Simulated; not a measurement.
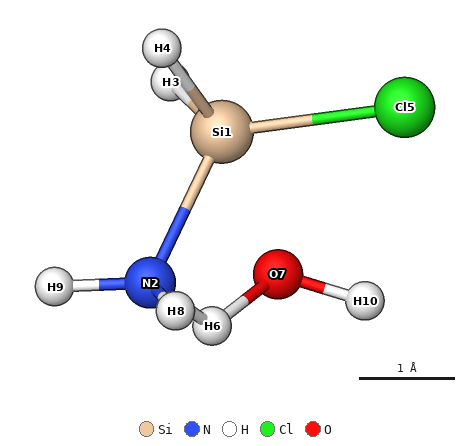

The starting structure (ball-and-stick view, seen at a tilt; atoms are numbered from 1 in the order of the input). Bond lengths as drawn: Cl–Si 2.04 Å, H–N 1.01 to 1.26 Å, H–O 0.96 to 1.24 Å, H–Si 1.45 to 1.49 Å and N–Si 1.86 Å.

# Geometry relaxation, with input and output: SiNH6ClO

SiNH6ClO, computed with RKS PBE0-D4/def2-SVP.

The input holds or restrains some coordinates. Figures and captions count atoms from 1; the log counts them from 0 in places.

**Input file**
```yaml
crystal:
  periodic: [false, false, false]
  atoms:
    - {symbol: Si, position_ang: [-0.655700, 0.202200, -0.545700]}
    - {symbol: N, position_ang: [0.008600, -0.736500, 0.921400]}
    - {symbol: H, position_ang: [-0.506200, -0.441300, -1.838000]}
    - {symbol: H, position_ang: [-2.097700, -0.032200, -0.237000]}
    - {symbol: Cl, position_ang: [-0.674900, 2.218000, -0.255700]}
    - {symbol: H, position_ang: [1.099500, -0.386700, 0.397100]}
    - {symbol: O, position_ang: [1.374800, 0.229200, -0.649100]}
    - {symbol: H, position_ang: [-0.221300, -0.368700, 1.835400]}
    - {symbol: H, position_ang: [-0.199500, -1.724400, 0.917300]}
    - {symbol: H, position_ang: [1.872300, 1.040300, -0.545700]}
basis:
  gaussian: {orbitals: def2-SVP}
hamiltonian: {xc: pbe0, dispersion: d4}
relax: {f_tol: 0.04, max_steps: 150, escape_saddle: false, constraints: [{distance: [0, 6]}, {distance: [1, 5]}, {distance: [0, 1]}, {distance: [5, 6]}]}
```

Hardware: 4 threads of AMD EPYC, 31 GiB of memory available, shared host.

Command:
```bash
dft run in.yaml --threads 4 --pin off --events-out ev --progress --plain --max-ram 9574MiB
```

**What the program printed**
```
Functional definition: PBE0
  name "PBE0"
  cite "Adamo & Barone, J. Chem. Phys. 110, 6158 (1999) doi:10.1063/1.478522"
  cite "Perdew, Burke & Ernzerhof, Phys. Rev. Lett. 77, 3865 (1996) doi:10.1103/PhysRevLett.77.3865"
  parent pbe
  parameter a = 0.25
  parameter kappa = 0.804
  parameter beta = 0.06672455060314922
  exchange = (1 - a)*pbe_x(kappa = kappa, mu = beta*pi^2/3) + a*exact_x
  correlation = pbe_c(beta = beta)
974 factors; integrals over basis functions are off by at most 5.7e-4 eV
mean field evaluation 1: about -24009.4472 eV, gradient 5.8e1 eV
mean field evaluation 2: about -24003.7534 eV, gradient 7.9e1 eV
mean field evaluation 4: about -24015.5385 eV, gradient 3.9e0 eV
mean field evaluation 8: about -24015.5782 eV, gradient 1.1e-1 eV
mean field evaluation 16: about -24015.5782 eV, gradient 4.3e-5 eV
mean field -24015.57820306 eV, -882.5562206187 hartree, gradient 4.3e-5 eV, S^2 0.000000; 0 other end points of the search recorded, 0 dependent functions left out
the calculation of the forces begins
reference -24015.57822734 eV, -882.5562215111 hartree; 26, 26 occupied and 68, 68 virtual orbitals, 974 factors
relax step   1: F+E_penalty+E_count = -24015.75475762 eV  Δ(F+E_penalty+E_count) = +0.000e0 eV  max|allowed force component| = 1.148e0 eV/Å  Δτ_max = 0.0000 Å  (25 SCF iters, accepted)
  distance Si 0 - O 6 held at 2.033310 Å   reaction = +1.0906e-1 eV/Å
  distance N 1 - H 5 held at 1.259886 Å   reaction = +1.9852e-1 eV/Å
  distance Si 0 - N 1 held at 1.864091 Å   reaction = +2.8604e-1 eV/Å
  distance H 5 - O 6 held at 1.244852 Å   reaction = +5.9243e-1 eV/Å
these checks for a lower state are left out or cut short: starts, cluster_reference, orbital_swaps, neighbouring_geometries, increment
974 factors; integrals over basis functions are off by at most 6.5e-4 eV
mean field -24015.66457896 eV, -882.5593948745 hartree, gradient 7.8e-5 eV, S^2 0.000000; 0 other end points of the search recorded, 0 dependent functions left out
the calculation of the forces begins
reference -24015.66460329 eV, -882.5593957686 hartree; 26, 26 occupied and 68, 68 virtual orbitals, 974 factors
relax step   2: F+E_penalty+E_count = -24015.83988256 eV  Δ(F+E_penalty+E_count) = -8.512e-2 eV  max|allowed force component| = 1.541e-1 eV/Å  Δτ_max = 0.0784 Å  (25 SCF iters, accepted)
  distance Si 0 - O 6 held at 2.033310 Å   reaction = +1.7248e-1 eV/Å
  distance N 1 - H 5 held at 1.259886 Å   reaction = -2.2181e-2 eV/Å
  distance Si 0 - N 1 held at 1.864091 Å   reaction = -1.6700e-1 eV/Å
  distance H 5 - O 6 held at 1.244852 Å   reaction = +5.0782e-1 eV/Å
these checks for a lower state are left out or cut short: starts, cluster_reference, orbital_swaps, neighbouring_geometries, increment
974 factors; integrals over basis functions are off by at most 7.0e-4 eV
mean field -24015.67567888 eV, -882.5598027893 hartree, gradient 6.8e-5 eV, S^2 0.000000; 0 other end points of the search recorded, 0 dependent functions left out
the calculation of the forces begins
reference -24015.67570331 eV, -882.5598036871 hartree; 26, 26 occupied and 68, 68 virtual orbitals, 974 factors
relax step   3: F+E_penalty+E_count = -24015.85073522 eV  Δ(F+E_penalty+E_count) = -1.085e-2 eV  max|allowed force component| = 1.282e-1 eV/Å  Δτ_max = 0.0726 Å  (25 SCF iters, accepted)
  distance Si 0 - O 6 held at 2.033310 Å   reaction = +1.9040e-1 eV/Å
  distance N 1 - H 5 held at 1.259886 Å   reaction = -1.6041e-1 eV/Å
  distance Si 0 - N 1 held at 1.864091 Å   reaction = -2.7200e-1 eV/Å
  distance H 5 - O 6 held at 1.244852 Å   reaction = +4.0891e-1 eV/Å
these checks for a lower state are left out or cut short: starts, cluster_reference, orbital_swaps, neighbouring_geometries, increment
974 factors; integrals over basis functions are off by at most 6.9e-4 eV
mean field -24015.67966601 eV, -882.5599493136 hartree, gradient 6.4e-5 eV, S^2 0.000000; 0 other end points of the search recorded, 0 dependent functions left out
the calculation of the forces begins
reference -24015.67969048 eV, -882.5599502128 hartree; 26, 26 occupied and 68, 68 virtual orbitals, 974 factors
relax step   4: F+E_penalty+E_count = -24015.85480447 eV  Δ(F+E_penalty+E_count) = -4.069e-3 eV  max|allowed force component| = 1.122e-1 eV/Å  Δτ_max = 0.0443 Å  (26 SCF iters, accepted)
  distance Si 0 - O 6 held at 2.033310 Å   reaction = +2.5472e-1 eV/Å
  distance N 1 - H 5 held at 1.259886 Å   reaction = -1.8325e-1 eV/Å
  distance Si 0 - N 1 held at 1.864091 Å   reaction = -2.5813e-1 eV/Å
  distance H 5 - O 6 held at 1.244852 Å   reaction = +3.9638e-1 eV/Å
these checks for a lower state are left out or cut short: starts, cluster_reference, orbital_swaps, neighbouring_geometries, increment
974 factors; integrals over basis functions are off by at most 6.8e-4 eV
mean field evaluation 32: about -24015.6697 eV, gradient 6.0e-1 eV
mean field -24015.68133546 eV, -882.5600106646 hartree, gradient 8.9e-6 eV, S^2 0.000000; 0 other end points of the search recorded, 0 dependent functions left out
the calculation of the forces begins
reference -24015.68135988 eV, -882.5600115619 hartree; 26, 26 occupied and 68, 68 virtual orbitals, 974 factors
relax step   5: F+E_penalty+E_count = -24015.85641097 eV  Δ(F+E_penalty+E_count) = -1.606e-3 eV  max|allowed force component| = 4.842e-2 eV/Å  Δτ_max = 0.0094 Å  (24 SCF iters, accepted)
  distance Si 0 - O 6 held at 2.033310 Å   reaction = +2.8156e-1 eV/Å
  distance N 1 - H 5 held at 1.259886 Å   reaction = -1.4883e-1 eV/Å
  distance Si 0 - N 1 held at 1.864091 Å   reaction = -2.4296e-1 eV/Å
  distance H 5 - O 6 held at 1.244852 Å   reaction = +3.9538e-1 eV/Å
these checks for a lower state are left out or cut short: starts, cluster_reference, orbital_swaps, neighbouring_geometries, increment
974 factors; integrals over basis functions are off by at most 6.8e-4 eV
mean field -24015.68215630 eV, -882.5600408300 hartree, gradient 7.0e-5 eV, S^2 0.000000; 0 other end points of the search recorded, 0 dependent functions left out
the calculation of the forces begins
reference -24015.68218070 eV, -882.5600417266 hartree; 26, 26 occupied and 68, 68 virtual orbitals, 974 factors
relax step   6: F+E_penalty+E_count = -24015.85716790 eV  Δ(F+E_penalty+E_count) = -7.569e-4 eV  max|allowed force component| = 3.013e-2 eV/Å  Δτ_max = 0.0248 Å  (25 SCF iters, accepted)
```

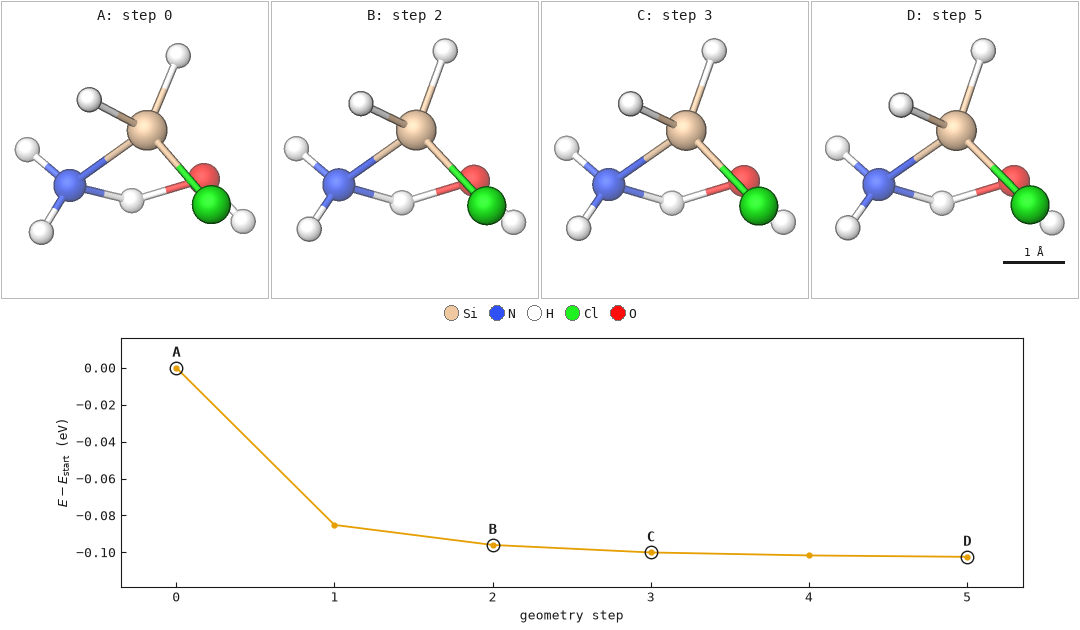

Frames of the restrained relaxation (ball-and-stick view, seen at a tilt) above the curves, on which the letters mark them (the first geometry is step 0 here and step 1 in the log).

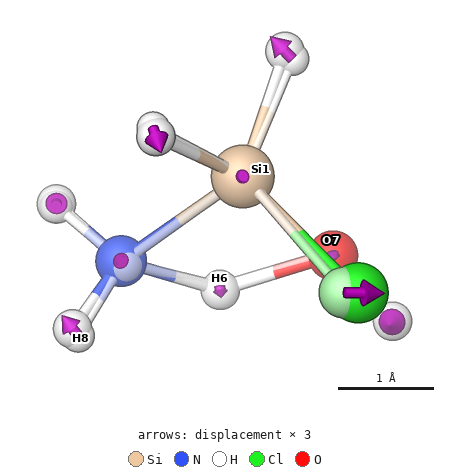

Start (faint) and end (solid) with the displacements as pink arrows, magnified 3 times (ball-and-stick view, seen at a tilt). The two geometries are laid on each other by the best rigid fit. The atom that moves furthest after the best rigid fit is Cl5 (0.15 Å). By element the largest moves are Cl 0.15 Å, H 0.15 Å, N 0.05 Å, Si 0.04 Å, O 0.04 Å. Among the contacts that change: Si1–Cl5 2.037 → 2.114 Å, Si1–H3 1.451 → 1.487 Å, Si1–H4 1.493 → 1.511 Å, N2–H8 1.012 → 1.020 Å. Among the angles that change: Si1–N2–H8 116.5° → 113.6°, N2–Si1–Cl5 112.9° → 115.7°, H4–Si1–Cl5 96.7° → 94.4°. After 5 geometry steps the energy has fallen by 0.102 eV. Largest force component: 1.1 eV/Å at the start, 0.03 eV/Å at the end. (Atoms are counted from 1 in the order of the input.)

```
  distance Si 0 - O 6 held at 2.033310 Å   reaction = +2.8028e-1 eV/Å
  distance N 1 - H 5 held at 1.259886 Å   reaction = -1.4500e-1 eV/Å
  distance Si 0 - N 1 held at 1.864091 Å   reaction = -2.5117e-1 eV/Å
  distance H 5 - O 6 held at 1.244852 Å   reaction = +4.3226e-1 eV/Å
974 factors; integrals over basis functions are off by at most 6.8e-4 eV
mean field -24015.68215630 eV, -882.5600408300 hartree, gradient 7.0e-5 eV, S^2 0.000000; 1 other end points of the search recorded, 0 dependent functions left out
the calculation of the forces begins
reference -24015.68218070 eV, -882.5600417266 hartree; 26, 26 occupied and 68, 68 virtual orbitals, 974 factors
Total energy: -24015.85719230 eV, -882.5664732844 hartree
Atom 0 at    -0.628854     0.175439    -0.536677 Å, force     0.207693     0.168094    -0.193120 eV/Å
Atom 1 at     0.033393    -0.782801     0.918671 Å, force    -0.047433    -0.168442     0.268293 eV/Å
Atom 2 at    -0.580054    -0.528347    -1.846222 Å, force     0.008936    -0.010653     0.002417 eV/Å
Atom 3 at    -2.094905     0.066204    -0.187147 Å, force     0.000140    -0.000900     0.000757 eV/Å
Atom 4 at    -0.574239     2.280567    -0.350990 Å, force    -0.005455    -0.006731    -0.001436 eV/Å
Atom 5 at     1.111885    -0.356271     0.426492 Å, force     0.209178     0.235258    -0.439956 eV/Å
Atom 6 at     1.401415     0.239663    -0.627402 Å, force    -0.362933    -0.213214     0.383345 eV/Å
Atom 7 at    -0.292344    -0.432666     1.819383 Å, force    -0.009836    -0.005367     0.011124 eV/Å
Atom 8 at    -0.137954    -1.788492     0.891322 Å, force     0.008691    -0.002690    -0.012634 eV/Å
Atom 9 at     1.761557     1.126603    -0.507430 Å, force    -0.008983     0.004645    -0.018789 eV/Å
Dipole moment:     0.136374    -0.459344     0.587519 e Å
```

**Trajectory as extended XYZ (Å, eV, eV/Å), 6 frames, from step=1 to step=6**
```
10
Properties=species:S:1:pos:R:3:forces:R:3 step=1 energy=-24015.75476
Si   -0.6557    0.2022   -0.5457    0.3709  -0.6829   0.4054
N     0.0086   -0.7365    0.9214    0.4198  -0.0927  -0.0489
H    -0.5062   -0.4413   -1.8380   -0.1254  -0.3307  -0.6663
H    -2.0977   -0.0322   -0.2370   -0.3883   0.0030  -0.0139
Cl   -0.6749    2.2180   -0.2557    0.0407   1.1484   0.1007
H     1.0995   -0.3867    0.3971    0.0438   0.3692  -0.4258
O     1.3748    0.2292   -0.6491   -0.1034  -0.4825   0.3187
H    -0.2213   -0.3687    1.8354   -0.2003   0.1958   0.2512
H    -0.1995   -1.7244    0.9173   -0.1464  -0.4865   0.0308
H     1.8723    1.0403   -0.5457    0.0887   0.3591   0.0481
10
Properties=species:S:1:pos:R:3:forces:R:3 step=2 energy=-24015.83988
Si   -0.6410    0.1820   -0.5386    0.1578   0.1706  -0.0455
N     0.0234   -0.7619    0.9251    0.1182  -0.1596   0.1232
H    -0.5667   -0.4865   -1.8558    0.0614  -0.0862  -0.1541
H    -2.1080   -0.0095   -0.2377   -0.0544   0.1040   0.0733
Cl   -0.6222    2.2689   -0.2836   -0.0221   0.0229  -0.0062
H     1.1037   -0.3686    0.4097    0.2010   0.2837  -0.4052
O     1.3891    0.2420   -0.6369   -0.2451  -0.3563   0.3843
H    -0.2499   -0.3891    1.8329   -0.0776   0.0391   0.0034
H    -0.1760   -1.7604    0.9170   -0.0243  -0.0974   0.0195
H     1.8475    1.0830   -0.5319   -0.1149   0.0793   0.0073
10
Properties=species:S:1:pos:R:3:forces:R:3 step=3 energy=-24015.85073
Si   -0.6325    0.1689   -0.5397    0.1005   0.2683  -0.1828
N     0.0320   -0.7785    0.9216   -0.0681  -0.1881   0.2538
H    -0.5568   -0.5147   -1.8638   -0.0430   0.0060   0.0885
H    -2.1082    0.0551   -0.2046    0.1058  -0.0853  -0.0396
Cl   -0.6117    2.2694   -0.3025    0.0735  -0.0232  -0.0314
H     1.1108   -0.3615    0.4219    0.2104   0.2457  -0.4247
O     1.3976    0.2380   -0.6307   -0.2753  -0.1290   0.3921
H    -0.2769   -0.4046    1.8208   -0.0042  -0.0402  -0.0686
H    -0.1586   -1.7822    0.9112    0.0286   0.0455   0.0137
H     1.8042    1.1100   -0.5343   -0.1282  -0.0998  -0.0009
10
Properties=species:S:1:pos:R:3:forces:R:3 step=4 energy=-24015.85480
Si   -0.6324    0.1731   -0.5361    0.2171   0.1510  -0.2486
N     0.0323   -0.7834    0.9193   -0.0930  -0.1525   0.2965
H    -0.5671   -0.5226   -1.8542   -0.0289   0.0265   0.0686
H    -2.1041    0.0484   -0.1970    0.0701   0.0303  -0.0129
Cl   -0.5721    2.2766   -0.3209   -0.0545  -0.0385  -0.0077
H     1.1104   -0.3564    0.4267    0.2172   0.2426  -0.4351
O     1.3977    0.2416   -0.6266   -0.2895  -0.1473   0.3775
H    -0.2896   -0.4157    1.8163    0.0161  -0.0503  -0.0397
H    -0.1510   -1.7883    0.9040    0.0258   0.0504  -0.0037
H     1.7757    1.1265   -0.5316   -0.0804  -0.1122   0.0051
10
Properties=species:S:1:pos:R:3:forces:R:3 step=5 energy=-24015.85641
Si   -0.6284    0.1759   -0.5365    0.2039   0.1135  -0.2201
N     0.0321   -0.7834    0.9190   -0.0486  -0.1362   0.2760
H    -0.5731   -0.5242   -1.8496    0.0037   0.0119   0.0157
H    -2.0969    0.0544   -0.1976    0.0118   0.0187   0.0079
Cl   -0.5782    2.2784   -0.3266   -0.0036  -0.0202  -0.0110
H     1.1114   -0.3583    0.4273    0.2067   0.2396  -0.4112
O     1.4020    0.2388   -0.6256   -0.3652  -0.1649   0.3531
H    -0.2907   -0.4200    1.8164    0.0065  -0.0297  -0.0097
H    -0.1483   -1.7880    0.9012    0.0130   0.0159  -0.0134
H     1.7698    1.1263   -0.5281   -0.0281  -0.0484   0.0126
10
Properties=species:S:1:pos:R:3:forces:R:3 step=6 energy=-24015.85717
Si   -0.6289    0.1754   -0.5367    0.2077   0.1681  -0.1931
N     0.0334   -0.7828    0.9187   -0.0474  -0.1684   0.2683
H    -0.5801   -0.5283   -1.8462    0.0089  -0.0107   0.0024
H    -2.0949    0.0662   -0.1871    0.0001  -0.0009   0.0008
Cl   -0.5742    2.2806   -0.3510   -0.0055  -0.0067  -0.0014
H     1.1119   -0.3563    0.4265    0.2092   0.2353  -0.4400
O     1.4014    0.2397   -0.6274   -0.3629  -0.2132   0.3833
H    -0.2923   -0.4327    1.8194   -0.0098  -0.0054   0.0111
H    -0.1380   -1.7885    0.8913    0.0087  -0.0027  -0.0126
H     1.7616    1.1266   -0.5074   -0.0090   0.0046  -0.0188
```

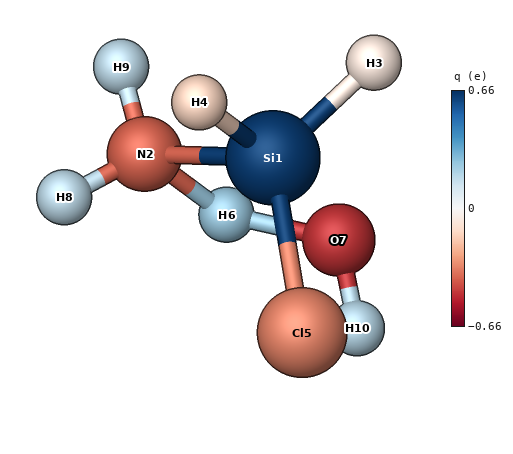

Mulliken charges, as the colour of each atom (ball-and-stick view, seen at an oblique angle; atoms are numbered from 1 in the order of the input; Mulliken charges depend strongly on the basis). By element: Si +0.63, N −0.38, H −0.14 to +0.24, Cl −0.32 and O −0.47 e.

**Summary**

- outcome: converged under the restraints of the input
- total energy: −24015.8572 eV
- mean-field energy: −24015.6822 eV
- dispersion energy: −0.1750 eV
- SCF solution under orbital rotations: stable
- largest force (length of the vector) at the end, held atoms and coordinates included: 0.569 eV/Å
- dipole moment: 3.64 D
- wall time: 3.6 s (CPU time 12 s)
- peak memory: 0.21 GiB
